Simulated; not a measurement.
# Charge state 0 of H_O in K2MoO4 (C2/m), part 2 of 2

Aim: the structure, spin and electronic states of H_O in K2MoO4 (C2/m) with charge 0. The model is a cell of 56 host atoms with 1 O taken out and 1 H put in.

Plane-wave PAW DFT, PBEsol; relaxation and single points of a defect supercell.

So far: Starting point; Relaxation, PBEsol.

**2. Relaxation, PBEsol (continued)**

Level of this step: plane-wave PAW DFT, PBEsol; relaxation of all atoms of a defect supercell.

Relaxation path:

```
step  energy less that of the first step (eV)  largest force component (eV/Å)
   1                                   0.0000                          3.7862
   2                                  -1.0026                          0.9694
   3                                  -1.2176                          0.7875
   4                                  -1.2720                          0.4427
   5                                  -1.2991                          0.6027
   6                                  -1.3164                          0.5208
   7                                  -1.3282                          0.2241
   8                                  -1.3334                          0.0391
   9                                  -1.3307                          0.1523
  10                                  -1.3354                          0.0335
  11                                  -1.3357                          0.0187
```

Relaxation step 9 was tried and not accepted.

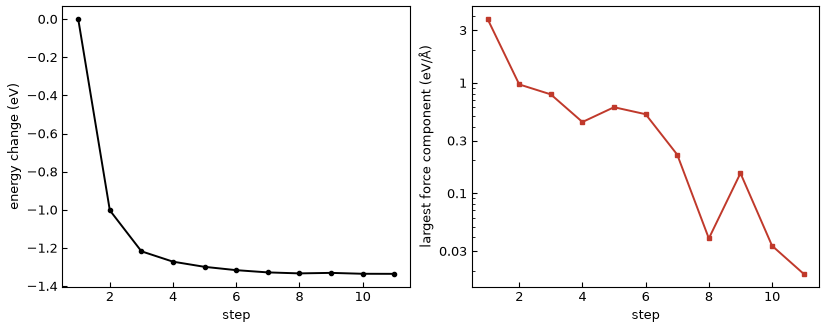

Energy and largest force along the relaxation.

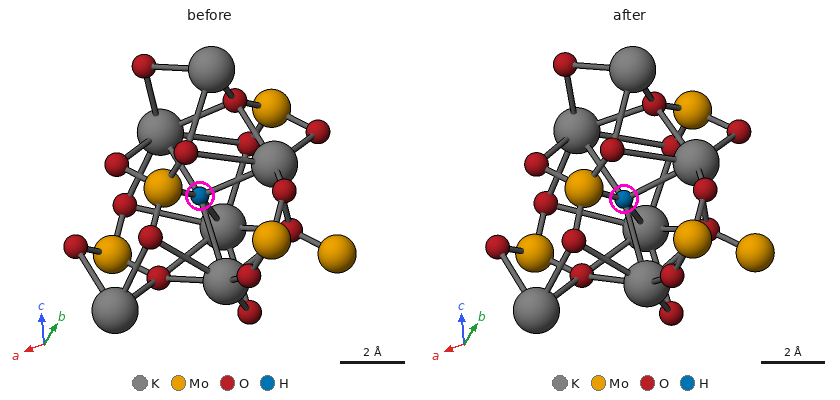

Before and after: the atoms that start within 5 Å of the centre. H29, which moves most, is ringed if it is among them.

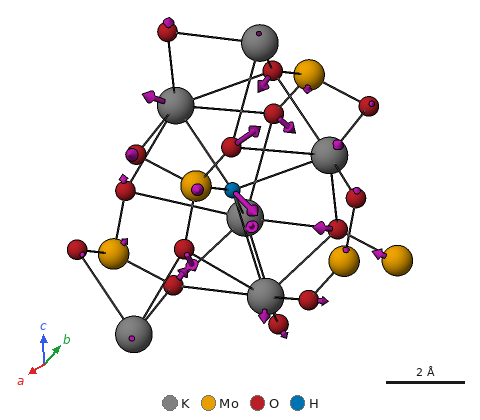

Displacements in the relaxation from the typed sites near the centre, exaggerated, the mean shift taken out; the longest in the cell stands for 0.30 Å.

The atoms that moved most (Å, from the sites as typed, ahead of the random displacement, the mean shift of all atoms taken out):

```
atom      dx      dy      dz  length
 H29  -0.038  -0.062   0.287   0.296
 O55   0.130  -0.147  -0.107   0.224
 K14   0.002   0.168   0.037   0.172
 O43  -0.089  -0.129  -0.071   0.172
 O52  -0.050  -0.142  -0.010   0.151
 O33  -0.025   0.137   0.045   0.147
 O32   0.000   0.128  -0.060   0.141
 O38  -0.121   0.000  -0.052   0.131
```

The largest force component ends at 0.0187 eV/Å, within the tolerance of 0.02 eV/Å. The energy fell by 1.34 eV, counted from the randomly displaced start.

Neighbours of H29 at the end:

| atom | distance (Å) |
| --- | --- |
| Mo23 | 1.746 |
| O55 | 2.641 |
| O43 | 2.665 |
| K9 | 2.689 |
| K5 | 2.792 |
| O33 | 2.976 |
| O36 | 3.032 |
| K1 | 3.056 |

**3. Single point**

Defect states can disperse in a cell of this size, so the energy is taken again at a 2×2×2 shifted mesh, on the relaxed structure. This run also reports how far each state near the gap is spread, and the spin density at the nuclei.

The sampling is now a 2×2×2 shifted mesh.

q0_M1.point/input.yaml reads:

```yaml
crystal:
  checkpoint: "../q0_M1.relax.run"
  host: checkpoint
basis:
  ecutwfc: 420
  xc_grid: 2
hamiltonian:
  xc: pbesol
kpoints:
  mp_grid: { grid: [2, 2, 2], shift: [0.5, 0.5, 0.5] }
magnetization:
  spin_polarized: true
  initial_magnetization: 1
  spin_locking: { lock_magnetization: hard }
scf:
  occupations: { method: fermi_dirac, width: 0.01 }
  max_iter: 60
output:
  forces: true
  eigenvalues: true
  charged_corrections:
    epsilon: [2.71, 2.75, 2.72]
    static_epsilon: [[6.43, 0.0, -0.24], [0.0, 13.84, 0.0], [-0.24, 0.0, 5.46]]
    defect_position: [0.346946, 0.727723, 0.414362]
  eigenstates: { localisation: true }
  populations: true
  efg: {}
checkpoint:
  read: "../q0_M1.relax.run"
  write: "../q0_M1.point.run"
  compress: false
  write_wavefunctions: false
  write_every: 100000
```

Started as:

```console
dft run input.yaml --threads 4 --pin off --max-ram 7536MiB --backend cpu --events-out ev --progress --plain --runs-dir out
```

Numbers of over 12 decimals in the logs are rounded to 6 here.

The program printed:

```text
[...]
crystal.checkpoint: the structure is that of <dir>, a `relax` run, at its step 11: its result, under pbesol at a charge of 0 e; 56 atoms read, 0 with a starting moment; crystal.structure_sha256 for this input is
Mo: output.efg is read without spin–orbit coupling, which moves field gradients at and beside such atoms by some per cent and up to a factor of two; PAW files take it under magnetization.noncollinear and magnetization.spin_orbit
[...]
Crystal: 56 atoms, lattice volume = 1005.578 Å³
Basis set: ecut = 420 eV, 19613 PW (Γ), exchange–correlation on 144×160×192 points (8 copies of the dense FFT grid, shifted against one another)
Bands: 278, of which v1, the nominal top of the filled ones, is band 222 counted from 1 (221 counted from 0)
Symmetry: 1 space group operations
[...]
k-points: 4 of 8 (time reversal used)
[...]
Stability of the state it starts from, as read at its close in the collinear treatment: not read negative (Ritz values of 1 − χ₀K, real part plus size of imaginary part, from 0.98 to 1.1, by its mixing steps under no symmetry); [...]
Starting moments: Σ|m| = 1 μB on 56 of 56 sites; this step starts from the density that it was given
[...]
iter 1 solved again at ethr=1.82e-7 eV; its pass at ethr=3.10e-3 eV (dr2=8.06e-4 eV) is discarded
[...]
SCF iter   6: F=-80873.848331 eV  HF=-80873.848331 eV  |F-HF|=6.77e-9  |Δ(HF+E_count)|=   8.29e-9  Δρ=6.63e-7 (↑6.63e-7 ↓6.37e-7)  dr2=1.82e-8  dr2_m=5.96e-10  M=1.000 μB ∫|m|=1.065 μB  ethr=2.26e-11  ⟨swp⟩=2.8  Hψ=7877  notcnv=0
SCF 1 converged in 6 iterations: F = -80873.848331 eV  dr2 = 1.82e-8
[...]
SCF converged after 6 iterations
[...]
Magnetization: 1.0000 μB (222.0000 up, 221.0000 down)
Absolute magnetization: 1.0692 μB (∫|ρ↑−ρ↓|, with the PAW one-centre terms)
[...]
Per-site moments (μB) at R_I (Å): [(-1.2914295015550396e-5, 1.091488), (7.744821183910346e-6, 1.104855), (0.000186735, 1.117138), [... 53 left out ...]
Free energy (F): -80873.848331 eV
[...]
Internal energy: -80873.848331 eV  (E = F + TS)
E sigma→0 (E₀):  -80873.848331 eV
Fermi energy:    7.266202 (↑ 7.266202, ↓ 5.686121) eV
[...]
--- Forces (eV/Å), atoms counted from 1 ---
  atom   1  K      0.00078624     0.00505150     0.00348419
  atom   2  K     -0.00302691     0.00054905     0.00107214
  [... 2 atoms left out ...]
  atom   5  K     -0.00008545     0.00054187    -0.00046576
  [... 3 atoms left out ...]
  atom   9  K      0.00080372     0.00017958    -0.00428446
  [... 4 atoms left out ...]
  atom  14  K      0.00209019    -0.00554158    -0.00408973
  [... 8 atoms left out ...]
  atom  23  Mo    -0.00507226     0.01446014    -0.00439571
  [... 5 atoms left out ...]
  atom  29  H      0.00374931    -0.00423064    -0.00435573
  [... 3 atoms left out ...]
  atom  33  O     -0.00992996    -0.00063868    -0.00380545
  [... 2 atoms left out ...]
  atom  36  O     -0.00985015    -0.00202069     0.00170146
  [... 6 atoms left out ...]
  atom  43  O      0.00557672     0.00252093     0.00397436
  [... 11 atoms left out ...]
  atom  55  O      0.00313611    -0.00914772     0.00167426
  [... 1 atom left out ...]
  max |Σ_I F_I| component: 1.98e-5 eV/Å
--- PAW observables at the nuclei: V_zz in 10²¹ V/m², potentials from the cell's mean, atoms counted from 1 ---
  atom   1  K  V_zz =    +1.817191   η = 0.9169   by run symmetry: allowed
            electrostatic potential = -2064.932427 V   contact ρ = 34665.109024 e/Å³   contact ρ_s (e/Å³): all electrons -0.001530, valence -0.001531
  [... 6 lines on atoms farther from the defect left out ...]
  atom   5  K  V_zz =    -1.653382   η = 0.2358   by run symmetry: allowed
[...]
atom   9  K  V_zz =    +1.313393   η = 0.8709   by run symmetry: allowed
[...]
atom  14  K  V_zz =    -2.019348   η = 0.9837   by run symmetry: allowed
[...]
atom  23  Mo V_zz =    +9.904403   η = 0.3171   by run symmetry: allowed
[...]
atom  29  H  V_zz =    +0.920423   η = 0.1637   by run symmetry: allowed
[...]
atom  33  O  V_zz =    -1.300432   η = 0.8351   by run symmetry: allowed
[...]
atom  36  O  V_zz =    +1.944128   η = 0.7937   by run symmetry: allowed
[...]
atom  43  O  V_zz =    +4.309061   η = 0.7292   by run symmetry: allowed
[...]
atom  55  O  V_zz =    +3.996444   η = 0.7655   by run symmetry: allowed
[...]
--- Band table (eV; the first three rows and the last of 8) ---
[...]
[... further k-points left out ...]
--- Löwdin populations: 56 sites ---
  site symbol       q [e]    m [muB]
     0      K      8.1870     0.0001
     1      K      8.1885     0.0000
  [... 2 atoms left out ...]
     4      K      8.1998     0.0008
  [... 3 atoms left out ...]
     8      K      8.1975     0.0004
  [... 4 atoms left out ...]
    13      K      8.1985     0.0025
  [... 8 atoms left out ...]
    22     Mo     12.8492     0.7215
  [... 5 atoms left out ...]
    28      H      1.2438    -0.0075
  [... 3 atoms left out ...]
    32      O      6.7171    -0.0001
  [... 2 atoms left out ...]
    35      O      6.7642     0.1366
  [... 6 atoms left out ...]
    42      O      6.7071     0.0373
  [... 11 atoms left out ...]
    54      O      6.7122     0.0429
  [... 1 atom left out ...]
  spilling = 0.005921 (of n_electrons = 443.000000)
```

It took 2.5 min on 4 threads of Arm Neoverse V2, shared host; peak memory 5.4 GiB.

The column dr2 measures how far the density is from self-consistency, as an energy; F and HF (Harris–Foulkes) agree once it is small.

Under PBEsol at a 2×2×2 shifted mesh the largest force component on this structure is 0.03 eV/Å.

From eigenstates.tsv, first k-point; energies on the run's zero. The participation number counts the atoms that a state is spread over, of 56; bands count from 0.

| spin | band | energy (eV) | occupation | participation | largest share on | share |
| --- | --- | --- | --- | --- | --- | --- |
| down | 215 | 3.248 | 1.00 | 19.0 | O56 | 0.10 |
| down | 216 | 3.273 | 1.00 | 20.0 | O52 | 0.10 |
| down | 217 | 3.291 | 1.00 | 19.3 | O55 | 0.12 |
| down | 218 | 3.334 | 1.00 | 14.2 | O36 | 0.20 |
| down | 219 | 3.363 | 1.00 | 14.4 | O43 | 0.18 |
| down | 220 | 3.564 | 1.00 | 2.9 | O36 | 0.54 |
| down | 221 | 7.785 | 0.00 | 4.3 | Mo23 | 0.44 |
| down | 222 | 7.863 | 0.00 | 4.5 | Mo23 | 0.42 |
| down | 223 | 7.893 | 0.00 | 22.2 | Mo17 | 0.09 |
| down | 224 | 8.016 | 0.00 | 16.3 | Mo21 | 0.18 |
| down | 225 | 8.035 | 0.00 | 17.3 | Mo21 | 0.15 |
| up | 216 | 3.245 | 1.00 | 20.0 | O36 | 0.10 |
| up | 217 | 3.273 | 1.00 | 24.1 | O32 | 0.09 |
| up | 218 | 3.293 | 1.00 | 20.8 | O31 | 0.11 |
| up | 219 | 3.347 | 1.00 | 17.7 | O49 | 0.09 |
| up | 220 | 3.514 | 1.00 | 3.1 | O36 | 0.52 |
| up | 221 | 6.922 | 1.00 | 3.4 | Mo23 | 0.49 |
| up | 222 | 7.617 | 0.00 | 3.4 | Mo23 | 0.49 |
| up | 223 | 7.885 | 0.00 | 20.3 | Mo19 | 0.10 |
| up | 224 | 8.010 | 0.00 | 18.6 | Mo22 | 0.12 |
| up | 225 | 8.029 | 0.00 | 16.1 | Mo21 | 0.17 |
| up | 226 | 8.039 | 0.00 | 15.4 | Mo19 | 0.16 |

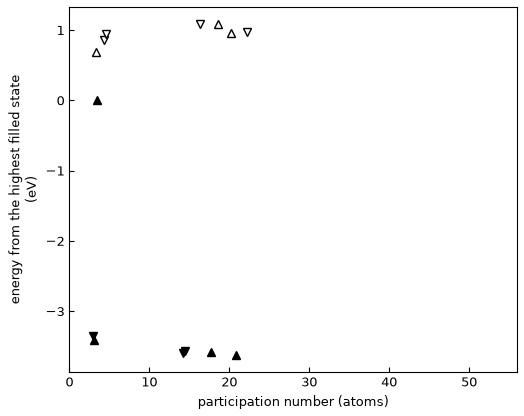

States next to the filling edge at the first k-point: energy against spread. Filled marks are occupied, open marks empty; triangles up and down are the spins.

Under PBEsol at the first k-point of a 2×2×2 shifted mesh, the highest filled state is spin up, spread over 3 of 56 atoms, and the lowest empty one, 0.70 eV above it, is spin up, spread over 3 of 56 atoms.

Löwdin populations of the atoms near the centre, and their excess over far atoms of the same element, which can also hold differences between inequivalent host sites (the log counts sites from 0):

```csv
atom,distance from the centre (Å),electrons,excess
H29,0.30,1.244,-
Mo23,1.85,12.849,0.387
O55,2.78,6.712,0.005
K9,2.81,8.197,0.008
O43,2.84,6.707,0.000
K1,2.88,8.187,-0.002
K5,2.96,8.200,0.011
O36,2.97,6.764,0.057
```

The largest moments in the atoms' spheres: Mo23 0.30, O36 0.09, O55 0.03, O43 0.03, H29 0.01, K14 0.00 μB.

Isotropic hyperfine couplings from the contact spin densities (Fermi contact term with core polarisation, no dipolar part), the largest:

```csv
atom,isotope,distance from the centre (Å),contact spin density (e/Å³),A (MHz)
Mo23,95Mo,1.85,1.05,-45.4
H29,1H,0.30,-0.0236,-15.6
O55,17O,2.78,0.0236,-2.1
O25,17O,3.10,0.0199,-1.8
O36,17O,2.97,0.0196,-1.8
O43,17O,2.84,0.0165,-1.5
K4,39K,4.99,0.0358,1.1
K6,39K,4.39,0.0309,1.0
O38,17O,3.20,0.0105,-0.9
K11,39K,4.64,0.0228,0.7
```

**4. One more run at this charge**

The first relaxation is repeated from another random start, with a change in its input.

q0_M1.try0/input.yaml reads:

```yaml
crystal:
  lattice:
    - [-3.24276049, 6.0559037, 6.76040207]
    - [9.04886798, 0.0, 6.73828767]
    - [12.29162847, 6.0559037, -0.0221144]
  atoms:
    - { symbol: K, position: [0.13761593, 0.62723073, 0.36238407] }
    - { symbol: K, position: [0.13761593, 0.62723073, 0.86238407] }
[... 2 atom lines left out ...]
    - { symbol: K, position: [0.36238407, 0.87276927, 0.13761593] }
[... 3 atom lines left out ...]
    - { symbol: K, position: [0.20372179, 0.04731594, 0.29627821] }
[... 4 atom lines left out ...]
    - { symbol: K, position: [0.29627821, 0.45268406, 0.70372179] }
[... 8 atom lines left out ...]
    - { symbol: Mo, position: [0.52495286, 0.70058169, 0.47504714] }
[... 1 atom line left out ...]
    - { symbol: O, position: [0.41436176, 0.51096924, 0.34694589] }
[... 3 atom lines left out ...]
    - { symbol: H, position: [0.34694589, 0.72772311, 0.41436176] }
[... 3 atom lines left out ...]
    - { symbol: O, position: [0.08563824, 0.98903076, 0.15305411] }
[... 2 atom lines left out ...]
    - { symbol: O, position: [0.58563824, 0.48903076, 0.65305411] }
[... 1 atom line left out ...]
    - { symbol: O, position: [0.15305411, 0.77227689, 0.58563824] }
[... 4 atom lines left out ...]
    - { symbol: O, position: [0.63656592, 0.72467252, 0.36343408] }
[... 11 atom lines left out ...]
    - { symbol: O, position: [0.52465201, 0.85760072, 0.47534799] }
    - { symbol: O, position: [0.52465201, 0.85760072, 0.97534799] }
  host:
    repeats: [1, 1, 1]
    atoms:
      - { symbol: K, position: [0.13761593, 0.62723073, 0.36238407] }
      - { symbol: K, position: [0.13761593, 0.62723073, 0.86238407] }
      # ... 54 more atoms of the perfect host
basis:
  ecutwfc: 420
  xc_grid: 2
hamiltonian:
  xc: pbesol
kpoints:
  mp_grid: { grid: [1, 1, 1], shift: [0.25, 0.25, 0.25] }
magnetization:
  spin_polarized: true
  initial_magnetization: 3
  spin_locking: { lock_magnetization: hard }
scf:
  occupations: { method: fixed }
  max_iter: 60
output:
  forces: true
  charged_corrections:
    epsilon: [2.71, 2.75, 2.72]
    static_epsilon: [[6.43, 0.0, -0.24], [0.0, 13.84, 0.0], [-0.24, 0.0, 5.46]]
    defect_position: [0.346946, 0.727723, 0.414362]
relax:
  f_tol: 0.02
  max_steps: 40
  random_displacement: { amplitude: 0.05, seed: 4130 }
```

The program printed:

```text
[...]
Crystal: 56 atoms, lattice volume = 1005.578 Å³
Basis set: ecut = 420 eV, 19613 PW (Γ), exchange–correlation on 144×160×192 points (8 copies of the dense FFT grid, shifted against one another)
Bands: 279, of which v1, the nominal top of the filled ones, is band 222 counted from 1 (221 counted from 0)
Symmetry: 1 space group operations
k-points: 1
[...]
Starting moments: Σ|m| = 3 μB on 56 of 56 sites
[...]
SCF iter   1: F=—  HF=-80926.162456 eV  |F-HF|=—  |Δ(HF+E_count)|=         —  Δρ=5.00e-2 (↑4.78e-2 ↓5.00e-2)  dr2=2.14e2  dr2_m=4.44e-1  M=3.000 μB ∫|m|=3.041 μB  β_m=0.30  ethr=3.10e-3  ⟨swp⟩=5.0  Hψ=1652  notcnv=0  defer=108
[...]
SCF iter  26: F=-80868.482765 eV  HF=-80868.482767 eV  |F-HF|=1.85e-6  |Δ(HF+E_count)|=   9.37e-7  Δρ=1.08e-5 (↑4.95e-6 ↓1.08e-5)  dr2=2.42e-6  dr2_m=2.95e-7  M=3.000 μB ∫|m|=3.086 μB  ethr=2.26e-9  ⟨swp⟩=3.0  Hψ=1448  notcnv=0
SCF 1 converged in 26 iterations: F = -80868.482765 eV  dr2 = 2.42e-6
[...]
relax step   1: F+E_penalty+E_count = -80868.48276482 eV  Δ(F+E_penalty+E_count) = +0.000e0 eV  max|allowed force component| = 3.458e0 eV/Å  Δτ_max = 0.0000 Å  (26 SCF iters, dr2 threshold 1.00e-5 eV, accepted)
[...]
relax step   2: F+E_penalty+E_count = -80869.69421453 eV  Δ(F+E_penalty+E_count) = -1.211e0 eV  max|allowed force component| = 1.307e0 eV/Å  Δτ_max = 0.1938 Å  (11 SCF iters, dr2 threshold 1.00e-4 eV, accepted)
[...]
relax step   5: F+E_penalty+E_count = -80870.02261185 eV  Δ(F+E_penalty+E_count) = -1.545e-2 eV  max|allowed force component| = 1.631e-1 eV/Å  Δτ_max = 0.0579 Å  (10 SCF iters, dr2 threshold 1.18e-5 eV, accepted)
[...]
relax step  10: F+E_penalty+E_count = -80870.04363394 eV  Δ(F+E_penalty+E_count) = -2.240e-3 eV  max|allowed force component| = 2.558e-1 eV/Å  Δτ_max = 0.1393 Å  (10 SCF iters, dr2 threshold 2.07e-5 eV, accepted)
[...]
relax step  15: F+E_penalty+E_count = -80870.08168267 eV  Δ(F+E_penalty+E_count) = -7.152e-4 eV  max|allowed force component| = 2.762e-2 eV/Å  Δτ_max = 0.0246 Å  (9 SCF iters, accepted)
[...]
relax step  17: F+E_penalty+E_count = -80870.08242955 eV  Δ(F+E_penalty+E_count) = -1.637e-4 eV  max|allowed force component| = 8.296e-3 eV/Å  Δτ_max = 0.0095 Å  (9 SCF iters, accepted)
NSCF: frozen V_eff on 1 k-points
[...]
SCF converged after 9 iterations
[...]
Magnetization: 3.0000 μB (223.0000 up, 220.0000 down)
Absolute magnetization: 3.0878 μB (∫|ρ↑−ρ↓|, with the PAW one-centre terms)
[...]
Per-site moments (μB) at R_I (Å): [(7.242326622046982e-5, 1.095247), (3.957313767587022e-5, 1.099174), (0.000576034, 1.112847), [... 53 left out ...]
Free energy (F): -80870.082430 eV
[...]
Internal energy: -80870.082430 eV  (E = F + TS)
E sigma→0 (E₀):  -80870.082430 eV
Fermi energy:    5.830099 (↑ 7.443788, ↓ 3.726532) eV
[...]
--- Forces (eV/Å), atoms counted from 1 ---
  atom   1  K      0.00030158     0.00094852    -0.00030586
  atom   2  K      0.00007895     0.00095587    -0.00019412
  [... 2 atoms left out ...]
  atom   5  K     -0.00032759    -0.00028458     0.00047858
  [... 3 atoms left out ...]
  atom   9  K      0.00048650    -0.00048074    -0.00043669
  [... 4 atoms left out ...]
  atom  14  K      0.00119547     0.00095198    -0.00205939
  [... 8 atoms left out ...]
  atom  23  Mo    -0.00343250     0.00441544     0.00054651
  [... 5 atoms left out ...]
  atom  29  H     -0.00176958    -0.00361621     0.00166109
  [... 3 atoms left out ...]
  atom  33  O     -0.00033261    -0.00203425     0.00043308
  [... 2 atoms left out ...]
  atom  36  O      0.00002999    -0.00263704     0.00758709
  [... 6 atoms left out ...]
  atom  43  O      0.00261398     0.00128757    -0.00550415
[...]
atom  55  O      0.00184500    -0.00068843    -0.00184645
  [... 1 atom left out ...]
  max |Σ_I F_I| component: 1.56e-5 eV/Å
--- Band table (eV) ---
[...]
--- Relaxed structure (17 steps of the walk, 17 accepted, 0 SCFs on fresh bases) ---
  F+E_penalty+E_count = -80870.08242955 eV   max|allowed force component| = 8.296e-3 eV/Å
  atoms:
    - { symbol: K, position: [0.131200, 0.626654, 0.360738] }
    - { symbol: K, position: [0.138716, 0.628427, 0.860956] }
[...]
- { symbol: K, position: [0.371366, 0.875352, 0.133584] }
[...]
- { symbol: K, position: [0.220016, 0.041202, 0.304310] }
[...]
- { symbol: K, position: [0.301633, 0.445109, 0.712418] }
[...]
- { symbol: Mo, position: [0.529196, 0.699733, 0.463557] }
[...]
- { symbol: H, position: [0.348910, 0.700551, 0.445268] }
    [... 3 atoms left out ...]
    - { symbol: O, position: [0.100436, 0.985384, 0.159610] }
    [... 2 atoms left out ...]
    - { symbol: O, position: [0.578539, 0.456957, 0.656074] }
    [... 6 atoms left out ...]
    - { symbol: O, position: [0.615468, 0.755417, 0.324056] }
    [... 11 atoms left out ...]
    - { symbol: O, position: [0.507221, 0.861562, 0.467493] }
    [... 1 atom left out ...]
```

It took 8.2 min on 4 threads; peak memory 3 GiB; 32 min of CPU time.

The change under test: higher spin. Keys that steer the run, such as step limits, occupations and the start, can differ too, as the input shows.

Step by step:

```csv
step,energy less that of the first step (eV),largest force component (eV/Å)
1,0.0000,3.4582
2,-1.2115,1.3072
3,-1.4745,0.4389
4,-1.5244,0.3238
5,-1.5398,0.1631
6,-1.5466,0.0798
7,-1.5507,0.0807
8,-1.5537,0.1318
9,-1.5586,0.1437
10,-1.5609,0.2558
11,-1.5751,0.2234
12,-1.5899,0.1172
13,-1.5945,0.1256
14,-1.5982,0.0491
15,-1.5989,0.0276
16,-1.5995,0.0249
17,-1.5997,0.0083
```

The atoms that moved most (Å, from the sites as typed, ahead of the random displacement, the mean shift of all atoms taken out):

```csv
atom,dx,dy,dz,length
O40,0.379,-0.075,0.149,0.414
O43,-0.134,-0.367,0.064,0.396
O36,-0.226,-0.026,-0.265,0.350
O50,0.129,0.239,0.130,0.301
H29,0.131,0.198,-0.172,0.293
O46,0.068,-0.191,-0.056,0.210
K4,0.057,0.178,-0.049,0.193
O55,-0.001,-0.154,-0.092,0.180
```

With the change (higher spin) the relaxation ends 3.762 eV above the first.

From the caveats of place-levels on the PBEsol run of this state at a 2×2×2 shifted mesh, each cut to its opening words:

- charge 0 (1 μB): its displacements don't fall off away from the defect: farther atoms stand 0.051 Å off the host's places

The relaxation ends 29 meV an atom lower than the displaced start, with a largest force component of 0.0083 eV/Å.

**5. Outcome**

- charge: 0
- total moment: 1.00 μB, locked in the input
- energy gained in the first finished relaxation of this state as set up: 1.34 eV, from the randomly displaced start
- largest displacement from the ideal sites: 0.30 Å
- neighbours of H29: Mo 1.75, O 2.64, O 2.67, K 2.69, K 2.79, O 2.98, O 3.03 Å
- move of H29 off its site: 0.30 Å
- highest filled state at the first k-point: spin up, spread over 3 of 56 atoms
- lowest empty state at the first k-point: 0.70 eV above it, spin up, spread over 3 of 56 atoms
- largest contact hyperfine coupling: -45 MHz (95Mo, Mo23)

At charge 0 the cell relaxes by 1.34 eV from its start (a figure that depends in part on that start) in its first finished relaxation; after the last one (PBEsol) atoms stand up to 0.30 Å from the ideal sites; at the first k-point the highest filled state is spread over 3 of 56 atoms and the lowest empty one lies 0.70 eV above it. place-levels (PBEsol) holds charge 0 at 1 μB, and puts (+1/0) at 3.00 eV and (0/−1) at 4.38 eV above the valence top, with a gap of 4.33 eV. The energy fell by 1.336 eV from the randomly displaced start; against the sites as typed, H29 ends farthest off, by 0.30 Å, once the mean shift is taken out. With the change (higher spin) the relaxation ends 3.762 eV above the first. Limits: PBEsol makes the gap too small and tends to spread out bound carriers.

[Logs are printed without paths, hosts, clocks, repeated set-up lines and the standing remarks that a program may print on its own settings, such as how far it seeks lower states.]

[Hosts, paths, dates, database ids (printed as entryN), source tags and the programs' standing remarks are cut or masked in the printed files.]

[A defect's name tells the site on which it was built; relaxed atoms can leave that site.]

[For some hosts the program warned that the k-mesh of the response run may be too coarse for force constants and the static dielectric constant; such warnings are not shown here.]
